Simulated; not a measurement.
**Run report: LaNiSn, molecular dynamics (part 1 of 4)**

The run: molecular dynamics of LaNiSn (disordered cell, 18 atoms in the cell). Method and program: DFT PBEsol, scalar-relativistic, plane waves, PAW, no spin polarisation.

The structure derives from a Materials Project entry. It belongs to a series of runs on one base structure; here: melt, thermostat set to 2760 K.

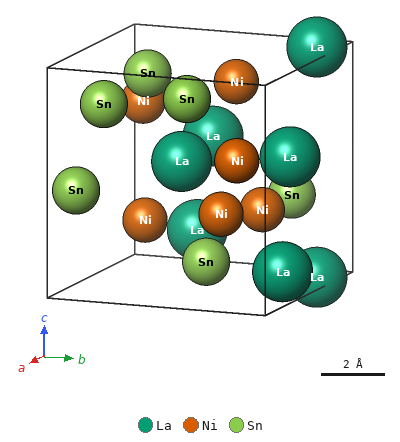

Figure 1. The input geometry (spheres-only view of the cell of the calculation, seen slightly off an axis). An atom can appear more than once, as a periodic image.

## Input
```yaml
crystal:
  lattice:
    - [7.4785213667, 0.0, 0.0]
    - [0.0, 7.4785213667, 0.0]
    - [0.0, 0.0, 7.4785213667]
  atoms:
    - { symbol: La, position: [0.696205138, 0.9576398393, 0.1296418038] }
    - { symbol: La, position: [0.6043218677, 0.4577811351, 0.5531719169] }
    - { symbol: La, position: [0.2007978484, 0.439844568, 0.5847317652] }
    - { symbol: La, position: [0.2193321272, 0.923319686, 1.0126317261] }
    - { symbol: La, position: [0.5292412505, 0.924822122, 0.5946588613] }
    - { symbol: La, position: [0.1681805718, 0.3544952097, 0.166535728] }
    - { symbol: Ni, position: [0.8695402047, 0.8173919282, 0.633965027] }
    - { symbol: Ni, position: [0.3999349408, 0.7454084473, 0.3270690662] }
    - { symbol: Ni, position: [0.2049074844, 0.1203511972, 0.7136191419] }
    - { symbol: Ni, position: [0.7379723517, 0.692141233, 0.3669974137] }
    - { symbol: Ni, position: [0.3390334634, 0.6018934465, 0.8604773169] }
    - { symbol: Ni, position: [0.4761351643, 0.2383627608, 0.2573884469] }
    - { symbol: Sn, position: [0.893581187, 0.2174102233, 0.838698279] }
    - { symbol: Sn, position: [-0.0647332509, 0.1067682983, 0.4631938361] }
    - { symbol: Sn, position: [0.4672621537, 0.2467785956, 0.8931309643] }
    - { symbol: Sn, position: [0.5552782156, 0.5504867604, 0.1151827959] }
    - { symbol: Sn, position: [0.0599097038, 0.7438989243, 0.3275001675] }
    - { symbol: Sn, position: [0.9285766075, 0.6125970329, 0.8974355586] }
basis:
  ecutwfc: 420
kpoints:
  mp_grid: { grid: [1, 1, 1] }
hamiltonian:
  xc: pbesol
scf:
  occupations: { method: gaussian, width: 0.1 }
  convergence: { dr2_threshold: 1.0e-06 }
output:
  forces: true
  stress: true
  eigenvalues: true
md:
  timestep: 3.0
  n_steps: 240
  ensemble: nvt_langevin
  friction: 0.04
  temperature: 2760
  initial_velocities: maxwell_boltzmann
  seed: 611098
```

Run on 8 threads of Arm Neoverse V1, 24 GiB of memory available, shared host.

Run as:
```bash
dft run input.yaml --threads 8 --pin off --max-ram 14336MiB --backend cpu --events-out ev --progress --plain --runs-dir out
```

## Output
```
Warning: md: disabling space-group detection — thermal motion breaks the input geometry's symmetry, so no spatial operation reduces the k-mesh or symmetrises the density; time reversal is kept, so that k and −k are solved as one point where they differ and the mesh holds both, and exact exchange and, on two spinor components, a DFT+U term hold to it where the run has them: on two components no moment then forms, and a state that bears one, which a typed moment (crystal.atoms[].spin; refused beside efield: under a hybrid functional) reaches, can lie lower, under hf by electronvolts; crystal.symmetry.detect: false (a key that needs symmetry detection or time reversal refuses this as the deck is read) with time_reversal: false beside it drops time reversal too
Warning: scf.convergence.dr2_threshold = 1e-6 eV is looser than this run's default, which is 1e-7 eV or tighter. The error in the forces grows as the threshold's square root, so leave the key out unless less accurate forces are enough
Warning: output.stress: scf.convergence.dr2_threshold = 1e-6 eV is looser than the 1.8e-9 eV advised for a printed stress (1e-10 eV for each atom of the cell: 18). What an SCF threshold leaves in a stress goes as its square root, and in the free energy as the threshold itself, and one threshold admits the most on a small cell: of the crystals measured, under no hybrid functional and no lock of the moments, on runs that ended without the residual-converged pass, on stresses that held no estimate of that error, the worst erred by over 100 MPa in a component at 1e-7 eV an atom and by under 5 at 1e-10. Set scf.convergence.dr2_threshold to 1.8e-9 eV or tighter. The threshold is an SCF's pass mark: one that does not reach it within its budget of iterations ends unconverged, or closes short of it on a stop that the run arms, and scf.convergence.dr2_threshold's page says what that costs each kind of run
Engine: dft, aarch64-unknown-linux-gnu
Pseudopotentials: kind: paw
Pseudopotential: La, paw, valence charge 11, recommended cutoff 420 eV (normal), La.paw
Pseudopotential: Ni, paw, valence charge 18, recommended cutoff 420 eV (normal), Ni.paw
Pseudopotential: Sn, paw, valence charge 14, recommended cutoff 420 eV (normal), Sn.paw
Functional definition: PBEsol
  exchange = pbesol_x
  correlation = pbesol_c
Crystal: 18 atoms, lattice volume = 418.261 Å³
Basis set: ecut = 420 eV, 8217 PW (Γ), exchange–correlation on 100×100×100 points (8 copies of the dense FFT grid, shifted against one another)
Bands: 155, of which v1, the nominal top of the filled ones, is band 129 counted from 1 (128 counted from 0)
Symmetry: 1 space group operations
k-points: 1
Non-local potential: La, projectors of the file, l = 0: 3, l = 1: 2, l = 2: 2, l = 3: 3
Non-local potential: Ni, projectors of the file, l = 0: 3, l = 1: 2, l = 2: 3, l = 3: 1
Non-local potential: Sn, projectors of the file, l = 0: 2, l = 1: 2, l = 2: 2, l = 3: 2
PAW form: soft (Blöchl's): semilocal exchange-correlation on the pseudo side does not see the compensation charge
PAW frozen core: La, regenerated for the run's functional, and the local potential with it (the file was generated under x = pbe(κ = 0.804, μ = 0.2195149727645171), c = pbe(β = 0.06672455060314922))
PAW frozen core: Ni, regenerated for the run's functional, and the local potential with it (the file was generated under x = pbe(κ = 0.804, μ = 0.2195149727645171), c = pbe(β = 0.06672455060314922))
PAW frozen core: Sn, regenerated for the run's functional, and the local potential with it (the file was generated under x = pbe(κ = 0.804, μ = 0.2195149727645171), c = pbe(β = 0.06672455060314922))
PAW one-centre angular grid: La, 590 points (default); XC on 64 Gauss nodes
PAW one-centre angular grid: Ni, 590 points (default); XC on 64 Gauss nodes
PAW one-centre angular grid: Sn, 590 points (default); XC on 64 Gauss nodes
Initial density: superposition of atomic densities (neutral atoms: chi_scale 0, normalization atom), corrected by the library's trained network
Initial wavefunctions: pseudopotential atomic-orbital guess
Functional: x = pbesol(κ = 0.804, μ = 0.12345679012345678), c = pbesol(β = 0.046)
SCF iter   1: F=—  HF=-107503.393656 eV  |F-HF|=—  |Δ(HF+E_count)|=         —  Δρ=1.58e-2  dr2=1.25e0  ethr=1.77e-3  ⟨swp⟩=8.0  Hψ=660  notcnv=0
preconditioner: auto → Resta (q_TF=auto, 2.517 Å⁻¹)  ε∞=5.3  [insulator: Δε(μ)=0.610 eV  Ē_g=12.310 eV  σ=0.100 eV  W_gap=1.00  n_scr=92 (ndim 8)  ℏωp=25.5 eV  f_vac=0.003  D(μ)=0.00/eV (n_scr^D=0)  ε∞_Penn≈5.3]
SCF iter   2: F=—  HF=-107503.182114 eV  |F-HF|=—  |Δ(HF+E_count)|=   2.12e-1  Δρ=6.21e-3  dr2=2.54e-1  ethr=4.86e-4  ⟨swp⟩=3.0  Hψ=319  notcnv=0  defer=17
SCF iter   3: F=—  HF=-107503.135351 eV  |F-HF|=—  |Δ(HF+E_count)|=   4.68e-2  Δρ=3.16e-3  dr2=4.44e-2  ethr=9.86e-5  ⟨swp⟩=2.0  Hψ=276  notcnv=0  defer=17
SCF iter   4: F=—  HF=-107503.127610 eV  |F-HF|=—  |Δ(HF+E_count)|=   7.74e-3  Δρ=8.51e-4  dr2=2.89e-3  ethr=1.72e-5  ⟨swp⟩=2.0  Hψ=185  notcnv=0  defer=17
SCF iter   5: F=—  HF=-107503.127462 eV  |F-HF|=—  |Δ(HF+E_count)|=   1.48e-4  Δρ=3.67e-4  dr2=6.62e-4  ethr=1.12e-6  ⟨swp⟩=2.0  Hψ=267  notcnv=0  defer=17
SCF iter   6: F=—  HF=-107503.127472 eV  |F-HF|=—  |Δ(HF+E_count)|=   9.92e-6  Δρ=1.26e-4  dr2=7.00e-5  ethr=2.57e-7  ⟨swp⟩=3.0  Hψ=269  notcnv=0  defer=17
SCF iter   7: F=—  HF=-107503.127468 eV  |F-HF|=—  |Δ(HF+E_count)|=   3.63e-6  Δρ=5.15e-5  dr2=1.16e-5  ethr=2.71e-8  ⟨swp⟩=2.0  Hψ=181  notcnv=0  defer=17
SCF iter   8: F=—  HF=-107503.127467 eV  |F-HF|=—  |Δ(HF+E_count)|=   8.46e-7  Δρ=1.99e-5  dr2=1.52e-6  ethr=4.51e-9  ⟨swp⟩=2.0  Hψ=267  notcnv=0  defer=17
SCF iter   9: F=-107503.127467 eV  HF=-107503.127467 eV  |F-HF|=1.89e-7  |Δ(HF+E_count)|=   3.80e-8  Δρ=7.44e-6  dr2=2.16e-7  ethr=3.88e-10  ⟨swp⟩=15.0  Hψ=868  notcnv=0
SCF 1 converged in 9 iterations: F = -107503.127467 eV  dr2 = 2.16e-7
  greatest PAW one-centre occupation: 1.002 electrons in one spin orbital (limit 2), on the Ni atom at site 8 (counted from 0), in its partial waves of l = 1
md step     0: t =     0.00 fs  T =  2606.7 K  F+E_penalty+E_count = -107503.12746685 eV  E_kin = 6.064879 eV  P_inst = 3.5237 GPa  (9 SCF iters)
Initial density: handed on by an earlier stage of this run
Initial wavefunctions: those handed on with the density
iter 1 solved again at ethr=2.65e-5 eV; its pass at ethr=3.10e-3 eV (dr2=6.85e-2 eV) is discarded
SCF iter   1: F=—  HF=-107503.120032 eV  |F-HF|=—  |Δ(HF+E_count)|=         —  Δρ=3.05e-3  dr2=6.98e-2  ethr=2.65e-5  ⟨swp⟩=2.0  Hψ=958  notcnv=0
preconditioner: auto → Resta (q_TF=auto, 2.517 Å⁻¹)  ε∞=5.3  [insulator: Δε(μ)=0.404 eV  Ē_g=12.360 eV  σ=0.100 eV  W_gap=1.00  n_scr=92 (ndim 8)  ℏωp=25.5 eV  f_vac=0.003  D(μ)=0.38/eV (n_scr^D=0)  ε∞_Penn≈5.3]
SCF iter   2: F=—  HF=-107503.106940 eV  |F-HF|=—  |Δ(HF+E_count)|=   1.31e-2  Δρ=1.42e-3  dr2=1.16e-2  ethr=2.65e-5  ⟨swp⟩=2.0  Hψ=224  notcnv=0
SCF iter   3: F=—  HF=-107503.104463 eV  |F-HF|=—  |Δ(HF+E_count)|=   2.48e-3  Δρ=5.42e-4  dr2=1.37e-3  ethr=4.50e-6  ⟨swp⟩=2.0  Hψ=228  notcnv=0
SCF iter   4: F=—  HF=-107503.104283 eV  |F-HF|=—  |Δ(HF+E_count)|=   1.81e-4  Δρ=1.49e-4  dr2=7.77e-5  ethr=5.30e-7  ⟨swp⟩=2.0  Hψ=284  notcnv=0
SCF iter   5: F=—  HF=-107503.104194 eV  |F-HF|=—  |Δ(HF+E_count)|=   8.83e-5  Δρ=6.89e-5  dr2=1.80e-5  ethr=3.01e-8  ⟨swp⟩=2.0  Hψ=282  notcnv=0
SCF iter   6: F=—  HF=-107503.104193 eV  |F-HF|=—  |Δ(HF+E_count)|=   1.57e-6  Δρ=2.31e-5  dr2=2.33e-6  ethr=6.97e-9  ⟨swp⟩=2.0  Hψ=284  notcnv=0
SCF iter   7: F=-107503.104193 eV  HF=-107503.104193 eV  |F-HF|=9.74e-8  |Δ(HF+E_count)|=   1.62e-7  Δρ=7.32e-6  dr2=1.81e-7  ethr=3.88e-10  ⟨swp⟩=12.0  Hψ=991  notcnv=0
SCF 2 converged in 7 iterations: F = -107503.104193 eV  dr2 = 1.81e-7
[... from here on the iterations of each SCF are left out, up to the last one ...]
md step     1: t =     3.00 fs  T =  2842.2 K  F+E_penalty+E_count = -107503.10419257 eV  E_kin = 6.612964 eV  P_inst = 3.7922 GPa  (7 SCF iters)
[... from here on the SCF iterations and repeated set-up lines of each step are left out, up to the last step ...]
SCF 3 converged in 7 iterations: F = -107503.031040 eV  dr2 = 2.17e-7
md step     2: t =     6.00 fs  T =  2484.3 K  F+E_penalty+E_count = -107503.03103968 eV  E_kin = 5.780253 eV  P_inst = 3.7577 GPa  (7 SCF iters)
SCF 4 converged in 7 iterations: F = -107502.953199 eV  dr2 = 1.84e-7
md step     3: t =     9.00 fs  T =  2057.4 K  F+E_penalty+E_count = -107502.95319942 eV  E_kin = 4.786815 eV  P_inst = 3.6641 GPa  (7 SCF iters)
SCF 5 converged in 7 iterations: F = -107502.890126 eV  dr2 = 1.60e-7
md step     4: t =    12.00 fs  T =  1995.4 K  F+E_penalty+E_count = -107502.89012631 eV  E_kin = 4.642660 eV  P_inst = 3.7873 GPa  (7 SCF iters)
SCF 6 converged in 6 iterations: F = -107502.805602 eV  dr2 = 2.12e-7
md step     5: t =    15.00 fs  T =  2247.5 K  F+E_penalty+E_count = -107502.80560183 eV  E_kin = 5.229124 eV  P_inst = 4.1065 GPa  (6 SCF iters)
SCF 7 converged in 6 iterations: F = -107502.675478 eV  dr2 = 2.03e-7
md step     6: t =    18.00 fs  T =  1952.2 K  F+E_penalty+E_count = -107502.67547785 eV  E_kin = 4.542255 eV  P_inst = 4.1448 GPa  (6 SCF iters)
SCF 8 converged in 6 iterations: F = -107502.540155 eV  dr2 = 1.65e-7
md step     7: t =    21.00 fs  T =  1895.5 K  F+E_penalty+E_count = -107502.54015527 eV  E_kin = 4.410108 eV  P_inst = 4.2937 GPa  (6 SCF iters)
SCF 9 converged in 5 iterations: F = -107502.432389 eV  dr2 = 9.88e-7
md step     8: t =    24.00 fs  T =  1983.6 K  F+E_penalty+E_count = -107502.43238944 eV  E_kin = 4.615249 eV  P_inst = 4.4349 GPa  (5 SCF iters)
SCF 10 converged in 5 iterations: F = -107502.332662 eV  dr2 = 7.22e-7
md step     9: t =    27.00 fs  T =  1981.0 K  F+E_penalty+E_count = -107502.33266248 eV  E_kin = 4.609237 eV  P_inst = 4.5105 GPa  (5 SCF iters)
SCF 11 converged in 7 iterations: F = -107502.234429 eV  dr2 = 1.02e-7
md step    10: t =    30.00 fs  T =  1738.4 K  F+E_penalty+E_count = -107502.23442934 eV  E_kin = 4.044604 eV  P_inst = 4.4448 GPa  (7 SCF iters)
SCF 12 converged in 6 iterations: F = -107502.135411 eV  dr2 = 3.11e-7
md step    11: t =    33.00 fs  T =  1989.5 K  F+E_penalty+E_count = -107502.13541141 eV  E_kin = 4.628895 eV  P_inst = 4.6753 GPa  (6 SCF iters)
SCF 13 converged in 6 iterations: F = -107502.024502 eV  dr2 = 6.26e-7
md step    12: t =    36.00 fs  T =  2430.8 K  F+E_penalty+E_count = -107502.02450166 eV  E_kin = 5.655799 eV  P_inst = 5.0178 GPa  (6 SCF iters)
SCF 14 converged in 6 iterations: F = -107501.918938 eV  dr2 = 2.28e-7
md step    13: t =    39.00 fs  T =  2056.7 K  F+E_penalty+E_count = -107501.91893835 eV  E_kin = 4.785329 eV  P_inst = 4.8539 GPa  (6 SCF iters)
SCF 15 converged in 6 iterations: F = -107501.801301 eV  dr2 = 1.88e-7
md step    14: t =    42.00 fs  T =  2194.7 K  F+E_penalty+E_count = -107501.80130082 eV  E_kin = 5.106261 eV  P_inst = 5.0717 GPa  (6 SCF iters)
SCF 16 converged in 6 iterations: F = -107501.664952 eV  dr2 = 3.60e-7
md step    15: t =    45.00 fs  T =  2191.9 K  F+E_penalty+E_count = -107501.66495198 eV  E_kin = 5.099895 eV  P_inst = 5.2641 GPa  (6 SCF iters)
SCF 17 converged in 6 iterations: F = -107501.562926 eV  dr2 = 3.34e-7
md step    16: t =    48.00 fs  T =  2819.8 K  F+E_penalty+E_count = -107501.56292558 eV  E_kin = 6.560729 eV  P_inst = 5.7814 GPa  (6 SCF iters)
SCF 18 converged in 5 iterations: F = -107501.458425 eV  dr2 = 8.19e-7
md step    17: t =    51.00 fs  T =  2777.9 K  F+E_penalty+E_count = -107501.45842511 eV  E_kin = 6.463320 eV  P_inst = 5.9348 GPa  (5 SCF iters)
SCF 19 converged in 5 iterations: F = -107501.329853 eV  dr2 = 9.29e-7
md step    18: t =    54.00 fs  T =  2514.5 K  F+E_penalty+E_count = -107501.32985259 eV  E_kin = 5.850413 eV  P_inst = 6.0310 GPa  (5 SCF iters)
SCF 20 converged in 6 iterations: F = -107501.195377 eV  dr2 = 4.85e-7
md step    19: t =    57.00 fs  T =  2225.6 K  F+E_penalty+E_count = -107501.19537650 eV  E_kin = 5.178189 eV  P_inst = 6.1180 GPa  (6 SCF iters)
SCF 21 converged in 7 iterations: F = -107501.032217 eV  dr2 = 2.28e-7
md step    20: t =    60.00 fs  T =  2284.2 K  F+E_penalty+E_count = -107501.03221690 eV  E_kin = 5.314634 eV  P_inst = 6.3780 GPa  (7 SCF iters)
SCF 22 converged in 6 iterations: F = -107500.869620 eV  dr2 = 4.06e-7
md step    21: t =    63.00 fs  T =  1771.2 K  F+E_penalty+E_count = -107500.86961976 eV  E_kin = 4.121086 eV  P_inst = 6.2519 GPa  (6 SCF iters)
SCF 23 converged in 6 iterations: F = -107500.786879 eV  dr2 = 2.60e-7
md step    22: t =    66.00 fs  T =  1676.0 K  F+E_penalty+E_count = -107500.78687938 eV  E_kin = 3.899603 eV  P_inst = 6.2537 GPa  (6 SCF iters)
SCF 24 converged in 6 iterations: F = -107500.746738 eV  dr2 = 4.66e-7
md step    23: t =    69.00 fs  T =  1953.4 K  F+E_penalty+E_count = -107500.74673813 eV  E_kin = 4.544951 eV  P_inst = 6.4258 GPa  (6 SCF iters)
SCF 25 converged in 6 iterations: F = -107500.689004 eV  dr2 = 4.45e-7
md step    24: t =    72.00 fs  T =  1936.2 K  F+E_penalty+E_count = -107500.68900411 eV  E_kin = 4.504862 eV  P_inst = 6.4457 GPa  (6 SCF iters)
SCF 26 converged in 5 iterations: F = -107500.645082 eV  dr2 = 8.89e-7
md step    25: t =    75.00 fs  T =  1846.0 K  F+E_penalty+E_count = -107500.64508235 eV  E_kin = 4.295124 eV  P_inst = 6.4176 GPa  (5 SCF iters)
SCF 27 converged in 5 iterations: F = -107500.636495 eV  dr2 = 9.20e-7
md step    26: t =    78.00 fs  T =  1676.6 K  F+E_penalty+E_count = -107500.63649513 eV  E_kin = 3.900821 eV  P_inst = 6.2820 GPa  (5 SCF iters)
SCF 28 converged in 6 iterations: F = -107500.671099 eV  dr2 = 4.35e-7
md step    27: t =    81.00 fs  T =  2017.6 K  F+E_penalty+E_count = -107500.67109886 eV  E_kin = 4.694219 eV  P_inst = 6.3639 GPa  (6 SCF iters)
SCF 29 converged in 5 iterations: F = -107500.706882 eV  dr2 = 7.61e-7
md step    28: t =    84.00 fs  T =  1740.8 K  F+E_penalty+E_count = -107500.70688197 eV  E_kin = 4.050292 eV  P_inst = 6.0634 GPa  (5 SCF iters)
SCF 30 converged in 6 iterations: F = -107500.725618 eV  dr2 = 4.67e-7
md step    29: t =    87.00 fs  T =  1855.2 K  F+E_penalty+E_count = -107500.72561836 eV  E_kin = 4.316344 eV  P_inst = 5.9807 GPa  (6 SCF iters)
SCF 31 converged in 7 iterations: F = -107500.732905 eV  dr2 = 6.27e-7
md step    30: t =    90.00 fs  T =  2581.9 K  F+E_penalty+E_count = -107500.73290474 eV  E_kin = 6.007177 eV  P_inst = 6.2457 GPa  (7 SCF iters)
SCF 32 converged in 6 iterations: F = -107500.757341 eV  dr2 = 4.55e-7
md step    31: t =    93.00 fs  T =  3109.5 K  F+E_penalty+E_count = -107500.75734088 eV  E_kin = 7.234864 eV  P_inst = 6.3567 GPa  (6 SCF iters)
SCF 33 converged in 6 iterations: F = -107500.806274 eV  dr2 = 4.66e-7
md step    32: t =    96.00 fs  T =  3859.3 K  F+E_penalty+E_count = -107500.80627374 eV  E_kin = 8.979421 eV  P_inst = 6.5925 GPa  (6 SCF iters)
SCF 34 converged in 6 iterations: F = -107500.806137 eV  dr2 = 4.16e-7
md step    33: t =    99.00 fs  T =  4467.8 K  F+E_penalty+E_count = -107500.80613665 eV  E_kin = 10.395204 eV  P_inst = 6.8187 GPa  (6 SCF iters)
SCF 35 converged in 6 iterations: F = -107500.690831 eV  dr2 = 3.47e-7
md step    34: t =   102.00 fs  T =  4464.8 K  F+E_penalty+E_count = -107500.69083077 eV  E_kin = 10.388131 eV  P_inst = 6.7686 GPa  (6 SCF iters)
SCF 36 converged in 6 iterations: F = -107500.458208 eV  dr2 = 3.47e-7
md step    35: t =   105.00 fs  T =  3980.6 K  F+E_penalty+E_count = -107500.45820845 eV  E_kin = 9.261619 eV  P_inst = 6.5670 GPa  (6 SCF iters)
SCF 37 converged in 6 iterations: F = -107500.172151 eV  dr2 = 1.49e-7
md step    36: t =   108.00 fs  T =  3653.7 K  F+E_penalty+E_count = -107500.17215104 eV  E_kin = 8.500975 eV  P_inst = 6.5548 GPa  (6 SCF iters)
SCF 38 converged in 6 iterations: F = -107499.869396 eV  dr2 = 1.13e-7
md step    37: t =   111.00 fs  T =  3150.6 K  F+E_penalty+E_count = -107499.86939604 eV  E_kin = 7.330391 eV  P_inst = 6.4872 GPa  (6 SCF iters)
SCF 39 converged in 6 iterations: F = -107499.562781 eV  dr2 = 3.78e-7
md step    38: t =   114.00 fs  T =  2764.4 K  F+E_penalty+E_count = -107499.56278066 eV  E_kin = 6.431768 eV  P_inst = 6.5180 GPa  (6 SCF iters)
SCF 40 converged in 6 iterations: F = -107499.291071 eV  dr2 = 5.22e-7
md step    39: t =   117.00 fs  T =  3090.3 K  F+E_penalty+E_count = -107499.29107096 eV  E_kin = 7.190094 eV  P_inst = 6.9698 GPa  (6 SCF iters)
SCF 41 converged in 7 iterations: F = -107499.048414 eV  dr2 = 7.27e-7
md step    40: t =   120.00 fs  T =  2778.0 K  F+E_penalty+E_count = -107499.04841358 eV  E_kin = 6.463492 eV  P_inst = 7.0613 GPa  (7 SCF iters)
SCF 42 converged in 6 iterations: F = -107498.840274 eV  dr2 = 4.15e-7
md step    41: t =   123.00 fs  T =  2517.2 K  F+E_penalty+E_count = -107498.84027428 eV  E_kin = 5.856801 eV  P_inst = 7.1205 GPa  (6 SCF iters)
SCF 43 converged in 6 iterations: F = -107498.704828 eV  dr2 = 2.40e-7
md step    42: t =   126.00 fs  T =  1890.1 K  F+E_penalty+E_count = -107498.70482778 eV  E_kin = 4.397772 eV  P_inst = 6.8684 GPa  (6 SCF iters)
SCF 44 converged in 6 iterations: F = -107498.682188 eV  dr2 = 6.89e-7
md step    43: t =   129.00 fs  T =  2401.2 K  F+E_penalty+E_count = -107498.68218849 eV  E_kin = 5.586858 eV  P_inst = 7.2351 GPa  (6 SCF iters)
SCF 45 converged in 6 iterations: F = -107498.747101 eV  dr2 = 4.40e-7
md step    44: t =   132.00 fs  T =  2495.5 K  F+E_penalty+E_count = -107498.74710093 eV  E_kin = 5.806117 eV  P_inst = 7.2861 GPa  (6 SCF iters)
SCF 46 converged in 6 iterations: F = -107498.837104 eV  dr2 = 2.79e-7
md step    45: t =   135.00 fs  T =  2454.5 K  F+E_penalty+E_count = -107498.83710358 eV  E_kin = 5.710794 eV  P_inst = 7.2082 GPa  (6 SCF iters)
SCF 47 converged in 6 iterations: F = -107498.900333 eV  dr2 = 6.64e-7
```

Run time: the PBEsol dynamics run behind this (18 atoms in its input) needed 6.3 min of wall time on 8 threads of Arm Neoverse V1. The machine was shared, and the program was a development build.
